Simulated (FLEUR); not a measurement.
# BeCo: energy against a fixed spin moment, part 2 of 2

Wanted: E(M) for BeCo, with its minima.

FLEUR MaX-R8.1; PBE; all-electron FLAPW, Dirac cores, scalar-relativistic bands.

So far, magnetization (μB): step 2 (unconstrained state) 0.379.

## (3) No spin polarisation

inp.xml

```
<?xml version="1.0" encoding="UTF-8" standalone="no"?>
<fleurInput fleurInputVersion="0.39">
   <comment>
      BeCo
   </comment>
   <calculationSetup>
      <cutoffs Kmax="4.0" Gmax="12.0" GmaxXC="12.0" numbands="0"/>
      <scfLoop itmax="120" minDistance="0.00002" maxIterBroyd="15" imix="Anderson" alpha="0.05" precondParam="0.0" spinf="2.0" sdNocoIR="T"/>
      <coreElectrons ctail="T" frcor="F" kcrel="0" coretail_lmax="0"/>
      <xcFunctional name="pbe" relativisticCorrections="F"/>
      <magnetism jspins="1"/>
      <soc l_soc="F" theta="0.0" phi="0.0" spav="F"/>
      <expertModes spex="0" secvar="F"/>
      <geometryOptimization l_f="F" forcealpha="1.0" forcemix="BFGS" epsdisp="0.00001" epsforce="0.00001"/>
      <ldaU l_linMix="F" mixParam="0.05" spinf="1.0"/>
   </calculationSetup>
   <cell>
      <bzIntegration valenceElectrons="19.0" mode="hist" fermiSmearingEnergy="0.00183747">
         <kPointListSelection listName="default-1"/>
         <xi:include xmlns:xi="http://www.w3.org/2001/XInclude" href="kpts.xml"> </xi:include>
      </bzIntegration>
      <xi:include xmlns:xi="http://www.w3.org/2001/XInclude" href="sym.xml"> </xi:include>
      <bulkLattice scale="1.0">
         <bravaisMatrix>
            <row-1>    4.9246262807075993     0.0000000000000000     0.0000000000000000</row-1>
            <row-2>    0.0000000000000000     4.9246262807075993     0.0000000000000000</row-2>
            <row-3>    0.0000000000000000     0.0000000000000000     4.9246262807075993</row-3>
         </bravaisMatrix>
      </bulkLattice>
   </cell>
   <atomSpecies>
      <species name="Beryllium (Be)" element="Be" atomicNumber="4">
         <mtSphere radius="1.5" gridPoints="497" logIncrement="0.02"/>
         <atomicCutoffs lmax="6" lnonsphr="4"/>
         <electronConfig flipSpins="F">
            <coreConfig>(1s1/2)</coreConfig>
            <valenceConfig>(2s1/2)</valenceConfig>
         </electronConfig>
         <energyParameters s="2" p="2" d="3" f="4"/>
      </species>
      <species name="Cobalt (Co)" element="Co" atomicNumber="27">
         <mtSphere radius="2.4" gridPoints="793" logIncrement="0.015"/>
         <atomicCutoffs lmax="10" lnonsphr="8"/>
         <electronConfig flipSpins="F">
            <coreConfig>(1s1/2) (2s1/2) (2p1/2) (2p3/2)</coreConfig>
            <valenceConfig>(3s1/2) (3p1/2) (3p3/2) (4s1/2) (3d3/2) (3d5/2)</valenceConfig>
            <stateOccupation state="(3d3/2)" spinUp="1.400000" spinDown="1.400000"/>
            <stateOccupation state="(3d5/2)" spinUp="2.100000" spinDown="2.100000"/>
         </electronConfig>
         <energyParameters s="4" p="4" d="3" f="4"/>
         <lo type="SCLO" l="0" n="3" eDeriv="0"/>
         <lo type="SCLO" l="1" n="3" eDeriv="0"/>
      </species>
   </atomSpecies>
   <atomGroups>
      <atomGroup species="Beryllium (Be)">
         <relPos label="                   1">.0000000000 .0000000000 .0000000000</relPos>
         <force calculate="T" relaxXYZ="TTT"/>
      </atomGroup>
      <atomGroup species="Cobalt (Co)">
         <relPos label="                   2">1.000/2.000 1.000/2.000 1.000/2.000</relPos>
         <force calculate="T" relaxXYZ="TTT"/>
      </atomGroup>
   </atomGroups>
   <output dos="F" band="F" slice="F">
      <bandDOS minEnergy="-.5*Htr" maxEnergy="0.5*Htr" sigma="0.015" storeEVData="T"/>
      <plotting iplot="0" polar="F">
         <plot TwoD="T" vec1="  1.0  0.0  0.0" vec2="  0.0  1.0  0.0" vec3="  0.0  0.0  1.0" zero="  0.0  0.0  0.0" file="plot"/>
      </plotting>
      <moessbauerParams electricFieldGradient="F" isomerShift="F" coreHyperfine="F" valenceHyperfine="F"/>
   </output>
</fleurInput>
```

crystal.txt

```
BeCo
&input film=F cartesian=F /
2.60600000000  0.00000000000  0.00000000000
0.00000000000  2.60600000000  0.00000000000
0.00000000000  0.00000000000  2.60600000000
1.8897261246
1.0 1.0 1.0

2
4 0.00000000000  0.00000000000  0.00000000000
27 0.50000000000  0.50000000000  0.50000000000

&kpt div1=14 div2=14 div3=14 gamma=T /
```

Started as:

```console
> OMP_NUM_THREADS=1 inpgen -f crystal.txt > inpgen.log  # inp.xml is then edited as shown
> OMP_NUM_THREADS=1 mpirun -n 4 fleur_MPI > fleur.log
```

What it wrote:

```text
[banner, memory and clock lines left out]
Welcome to FLEUR        (www.flapw.de)
      MaX-Release 8.1          (www.max-centre.eu)

 ========== k-point set info ==========
 Selected k-point list: default-1
 k-point list type: mesh
 14 x 14 x 14
 Number of k points: 120

 [... set-up left out ...]
 Iteration:     1   Distance:      14.61347990 me/bohr^3
Nuclear radius smaller than smallest radial mesh point for atom type 1 -- skipping its core isomer shift
 Iteration:     2   Distance:      13.33437601 me/bohr^3
Nuclear radius smaller than smallest radial mesh point for atom type 1 -- skipping its core isomer shift
 Iteration:     3   Distance:       8.97952594 me/bohr^3
Nuclear radius smaller than smallest radial mesh point for atom type 1 -- skipping its core isomer shift
 Iteration:     4   Distance:       1.44053907 me/bohr^3
Nuclear radius smaller than smallest radial mesh point for atom type 1 -- skipping its core isomer shift
 Iteration:     5   Distance:       3.77938136 me/bohr^3
Nuclear radius smaller than smallest radial mesh point for atom type 1 -- skipping its core isomer shift
 Iteration:     6   Distance:       0.11089924 me/bohr^3
Nuclear radius smaller than smallest radial mesh point for atom type 1 -- skipping its core isomer shift
 Iteration:     7   Distance:       0.10717824 me/bohr^3
Nuclear radius smaller than smallest radial mesh point for atom type 1 -- skipping its core isomer shift
 Iteration:     8   Distance:       0.01666473 me/bohr^3
Nuclear radius smaller than smallest radial mesh point for atom type 1 -- skipping its core isomer shift
 Iteration:     9   Distance:       0.00117831 me/bohr^3
Nuclear radius smaller than smallest radial mesh point for atom type 1 -- skipping its core isomer shift
 Iteration:    10   Distance:       0.00050948 me/bohr^3
Nuclear radius smaller than smallest radial mesh point for atom type 1 -- skipping its core isomer shift
 Iteration:    11   Distance:       0.00025756 me/bohr^3
Nuclear radius smaller than smallest radial mesh point for atom type 1 -- skipping its core isomer shift
 Iteration:    12   Distance:       0.00010008 me/bohr^3
Nuclear radius smaller than smallest radial mesh point for atom type 1 -- skipping its core isomer shift
 Iteration:    13   Distance:       0.00000798 me/bohr^3

 ********************************************************************
 Run finished successfully
 Stop message:
   all done
 ********************************************************************

--- out.xml (last complete iteration) ---
<iteration numberForCurrentRun="   13" overallNumber="   13">
         [... left out ...]
         <bandgap value="0.0135407282" units="eV"/>
         <sumValenceSingleParticleEnergies value="-14.5134529489" units="Htr"/>
         <FermiEnergy value="0.3192922481" units="Htr"/>
         [... left out ...]
         <totalEnergy value="    -1408.2695462508" units="Htr">
            <sumOfEigenvalues value="     -808.7941252633">
               <coreElectrons value="-794.2806723144"/>
               <valenceElectrons value="-14.5134529489"/>
            </sumOfEigenvalues>
         [... left out ...]
            <freeEnergy value="-1408.2703324731"/>
            <extrapolationTo0K value="-1408.2699393620"/>
         </totalEnergy>
         <densityConvergence units="me/bohr^3">
            <chargeDensity spin="1" distance="0.0000079771"/>
         </densityConvergence>
      </iteration>
```

Wall time 6.2 s (4 MPI ranks of AMD EPYC 9R14 (Zen 4), shared host); peak memory 0.23 GiB.

Numbers from this step:

* free energy: -38320.9880 eV
* program's band gap on this mesh (in a metal only a level spacing): 0.01354 eV
* final state: non-magnetic (no spin polarisation)

Its energy lies +8.6 meV a cell from the free run's.

## (4) Moment fixed at 0.367 μB

Two Fermi energies hold the total moment; the run starts from the free run's density.

Changes to inp.xml since step 3:

```diff
@@ -10,3 +10,3 @@
       <xcFunctional name="pbe" relativisticCorrections="F"/>
-      <magnetism jspins="1"/>
+      <magnetism jspins="2" fixed_moment="0.367"/>
       <soc l_soc="F" theta="0.0" phi="0.0" spav="F"/>
@@ -40,3 +40,3 @@
       </species>
-      <species name="Cobalt (Co)" element="Co" atomicNumber="27">
+      <species name="Cobalt (Co2.001" element="Co" atomicNumber="27">
          <mtSphere radius="2.4" gridPoints="793" logIncrement="0.015"/>
@@ -46,4 +46,4 @@
             <valenceConfig>(3s1/2) (3p1/2) (3p3/2) (4s1/2) (3d3/2) (3d5/2)</valenceConfig>
-            <stateOccupation state="(3d3/2)" spinUp="1.400000" spinDown="1.400000"/>
-            <stateOccupation state="(3d5/2)" spinUp="2.100000" spinDown="2.100000"/>
+            <stateOccupation state="(3d3/2)" spinUp="1.5005" spinDown="1.2995"/>
+            <stateOccupation state="(3d5/2)" spinUp="3.0" spinDown="1.2"/>
          </electronConfig>
@@ -59,3 +59,3 @@
       </atomGroup>
-      <atomGroup species="Cobalt (Co)">
+      <atomGroup species="Cobalt (Co2.001">
          <relPos label="                   2">1.000/2.000 1.000/2.000 1.000/2.000</relPos>
```

Started as:

```console
> OMP_NUM_THREADS=1 mpirun -n 4 fleur_MPI > fleur.log
```

What it wrote:

```text
[banner, memory and clock lines left out]
Welcome to FLEUR        (www.flapw.de)
      MaX-Release 8.1          (www.max-centre.eu)

 ========== k-point set info ==========
 Selected k-point list: default-1
 k-point list type: mesh
 14 x 14 x 14
 Number of k points: 120

 [... set-up left out ...]
 Iteration:     1   Distance:       0.30974788 me/bohr^3
Nuclear radius smaller than smallest radial mesh point for atom type 1 -- skipping its core isomer shift
 Iteration:     2   Distance:       0.29690341 me/bohr^3
Nuclear radius smaller than smallest radial mesh point for atom type 1 -- skipping its core isomer shift
 Iteration:     3   Distance:       0.07377541 me/bohr^3
Nuclear radius smaller than smallest radial mesh point for atom type 1 -- skipping its core isomer shift
 Iteration:     4   Distance:       0.01932844 me/bohr^3
Nuclear radius smaller than smallest radial mesh point for atom type 1 -- skipping its core isomer shift
 Iteration:     5   Distance:       0.00302061 me/bohr^3
Nuclear radius smaller than smallest radial mesh point for atom type 1 -- skipping its core isomer shift
 Iteration:     6   Distance:       0.00263295 me/bohr^3
Nuclear radius smaller than smallest radial mesh point for atom type 1 -- skipping its core isomer shift
 Iteration:     7   Distance:       0.00092452 me/bohr^3
Nuclear radius smaller than smallest radial mesh point for atom type 1 -- skipping its core isomer shift
 Iteration:     8   Distance:       0.00015037 me/bohr^3
Nuclear radius smaller than smallest radial mesh point for atom type 1 -- skipping its core isomer shift
 Iteration:     9   Distance:       0.00039830 me/bohr^3
Nuclear radius smaller than smallest radial mesh point for atom type 1 -- skipping its core isomer shift
 Iteration:    10   Distance:       0.00003407 me/bohr^3
Nuclear radius smaller than smallest radial mesh point for atom type 1 -- skipping its core isomer shift
 Iteration:    11   Distance:       0.00001579 me/bohr^3

 ********************************************************************
 Run finished successfully
 Stop message:
   all done
 ********************************************************************

--- out.xml (last complete iteration) ---
<iteration numberForCurrentRun="   11" overallNumber="   37">
         [... left out ...]
         <bandgap value="0.0200583837" units="eV"/>
         <sumValenceSingleParticleEnergies value="-7.2609797639" units="Htr"/>
         <bandgap value="0.0000318616" units="eV"/>
         <sumValenceSingleParticleEnergies value="-14.5198105923" units="Htr"/>
         <FermiEnergy value="0.3218037301" units="Htr"/>
         <FixedTotalMoment fermiEnergyUp="0.3213104426" fermiEnergyDown="0.3218037301" units="Htr"/>
         [... left out ...]
         <magneticMomentsInMTSpheres units="muBohr">
            <globalMagMoment atomType="1" vec="0.00000   0.00000  -0.01038"/>
            <globalMagMoment atomType="2" vec="0.00000   0.00000   0.40031"/>
         </magneticMomentsInMTSpheres>
         [... left out ...]
         <totalEnergy value="    -1408.2700853567" units="Htr">
            <sumOfEigenvalues value="     -808.8024780067">
               <coreElectrons value="-794.2826674144"/>
               <valenceElectrons value="-14.5198105923"/>
            </sumOfEigenvalues>
         [... left out ...]
            <freeEnergy value="-1408.2706448030"/>
            <extrapolationTo0K value="-1408.2703650798"/>
         </totalEnergy>
         <densityConvergence units="me/bohr^3">
            <chargeDensity spin="1" distance="0.0000074678"/>
            <chargeDensity spin="2" distance="0.0000086661"/>
            <overallChargeDensity distance="0.0000157873"/>
            <spinDensity distance="0.0000035353"/>
         </densityConvergence>
      </iteration>
```

It took 7.4 s on 4 MPI ranks; peak memory 0.24 GiB.

Read from the output:

- magnetization: 0.367 μB

Its energy lies +0.1 meV a cell from the free run's.

## (5) Moment fixed at 0.489 μB

Changes to inp.xml since step 4:

```diff
@@ -10,3 +10,3 @@
       <xcFunctional name="pbe" relativisticCorrections="F"/>
-      <magnetism jspins="2" fixed_moment="0.367"/>
+      <magnetism jspins="2" fixed_moment="0.489"/>
       <soc l_soc="F" theta="0.0" phi="0.0" spav="F"/>
```

What it wrote:

```text
[banner, memory and clock lines left out]
Welcome to FLEUR        (www.flapw.de)
      MaX-Release 8.1          (www.max-centre.eu)

 ========== k-point set info ==========
 Selected k-point list: default-1
 k-point list type: mesh
 14 x 14 x 14
 Number of k points: 120

 [... set-up left out ...]
 Iteration:     1   Distance:       2.95090624 me/bohr^3
Nuclear radius smaller than smallest radial mesh point for atom type 1 -- skipping its core isomer shift
 Iteration:     2   Distance:       2.82946337 me/bohr^3
[...]
<sumOfEigenvalues value="     -808.8127097437">
               <coreElectrons value="-794.2858943543"/>
               <valenceElectrons value="-14.5268153894"/>
            </sumOfEigenvalues>
         [... left out ...]
            <freeEnergy value="-1408.2705326075"/>
            <extrapolationTo0K value="-1408.2702359748"/>
         </totalEnergy>
         <densityConvergence units="me/bohr^3">
            <chargeDensity spin="1" distance="0.0000027306"/>
            <chargeDensity spin="2" distance="0.0000051035"/>
            <overallChargeDensity distance="0.0000029901"/>
            <spinDensity distance="0.0000076199"/>
         </densityConvergence>
      </iteration>
```

The job ended after 9.1 s (4 MPI ranks; peak memory 0.25 GiB).

Numbers from this step:

```yaml
magnetization: 0.489 μB
```

Its energy lies +3.1 meV a cell from the free run's.

## (6) Moment fixed at 0.245 μB

Changes to inp.xml since step 5:

```diff
@@ -10,3 +10,3 @@
       <xcFunctional name="pbe" relativisticCorrections="F"/>
-      <magnetism jspins="2" fixed_moment="0.489"/>
+      <magnetism jspins="2" fixed_moment="0.245"/>
       <soc l_soc="F" theta="0.0" phi="0.0" spav="F"/>
```

What it wrote:

```text
[banner, memory and clock lines left out]
Welcome to FLEUR        (www.flapw.de)
      MaX-Release 8.1          (www.max-centre.eu)

 ========== k-point set info ==========
 Selected k-point list: default-1
 k-point list type: mesh
 14 x 14 x 14
 Number of k points: 120

 [... set-up left out ...]
 Iteration:     1   Distance:       3.68016322 me/bohr^3
Nuclear radius smaller than smallest radial mesh point for atom type 1 -- skipping its core isomer shift
 Iteration:     2   Distance:       3.52925094 me/bohr^3
[...]
<sumOfEigenvalues value="     -808.7958051378">
               <coreElectrons value="-794.2806466423"/>
               <valenceElectrons value="-14.5151584955"/>
            </sumOfEigenvalues>
         [... left out ...]
            <freeEnergy value="-1408.2705220400"/>
            <extrapolationTo0K value="-1408.2701873951"/>
         </totalEnergy>
         <densityConvergence units="me/bohr^3">
            <chargeDensity spin="1" distance="0.0000016819"/>
            <chargeDensity spin="2" distance="0.0000052773"/>
            <overallChargeDensity distance="0.0000057568"/>
            <spinDensity distance="0.0000053119"/>
         </densityConvergence>
      </iteration>
```

The job ended after 9.2 s (4 MPI ranks; peak memory 0.24 GiB).

This step gave:

* magnetization: 0.245 μB

Its energy lies +3.4 meV a cell from the free run's.

## (7) E(M)

The other moments were run in the same way.

The energy over the lowest by total spin moment:

```
total spin moment (μB a cell)  energy over the lowest (meV a cell)
                        0.000                                 8.55
                        0.122                                 7.14
                        0.245                                 3.40
                        0.367                               0.0552
                        0.378                                    0
                        0.489                                 3.11
                        0.612                                 11.9
                        0.734                                 29.7
                        0.856                                 63.8
                        0.978                                  110
```

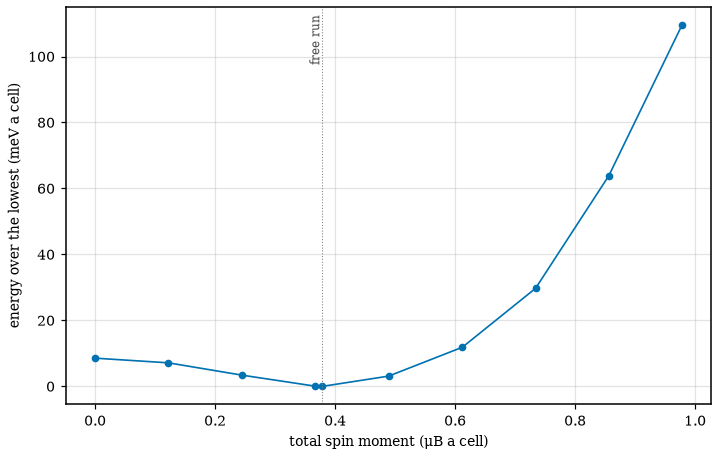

Energy over the lowest, plotted against total spin moment.

The moment, largest sphere moment by total spin moment:

```
total spin moment (μB a cell)  moment, largest sphere moment (μB)
                        0.000                                   0
                        0.122                               0.135
                        0.245                               0.270
                        0.367                               0.400
                        0.378                               0.412
                        0.489                               0.527
                        0.612                               0.658
                        0.734                               0.781
                        0.856                               0.897
                        0.978                                1.02
```

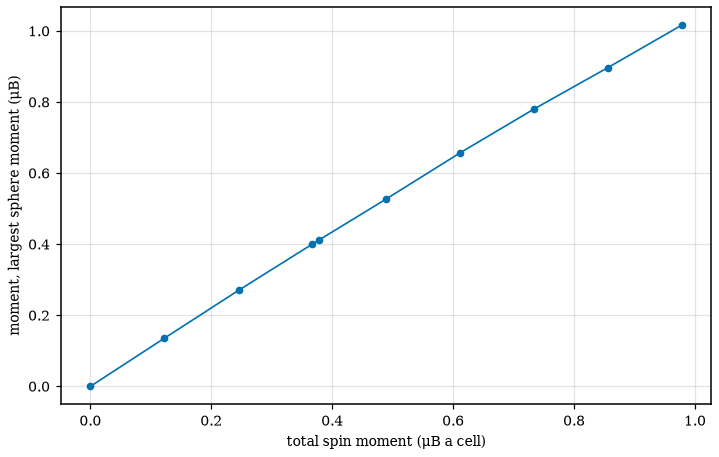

Moment, largest sphere moment against total spin moment.

## (8) Outcome

```
moment of the free run     : 0.378 μB a cell
moment of the lowest point : 0.378 μB a cell
energy of the spinless run : 8.55 meV a cell over the lowest
```

In words: The lowest point lies 8.55 meV a cell under the spinless run, in free energy at a smearing of 0.05 eV. The point at zero is the spinless run. Opposed orders, which also have no total moment, were not run.

[Logs and program files are shortened in this print: banners, set-up blocks, solver, clock and traceback lines can be left out without a mark of their own.]

[Logs are printed without paths, hosts, clocks, repeated set-up lines and the standing remarks that a program may print on its own settings, such as how far it seeks lower states.]

[Hosts, paths, dates, database ids (printed as entryN), source tags and the programs' standing remarks are cut or masked in the printed files.]

[Where a cell is said to come from a database of computed structures, the database is the Materials Project.]
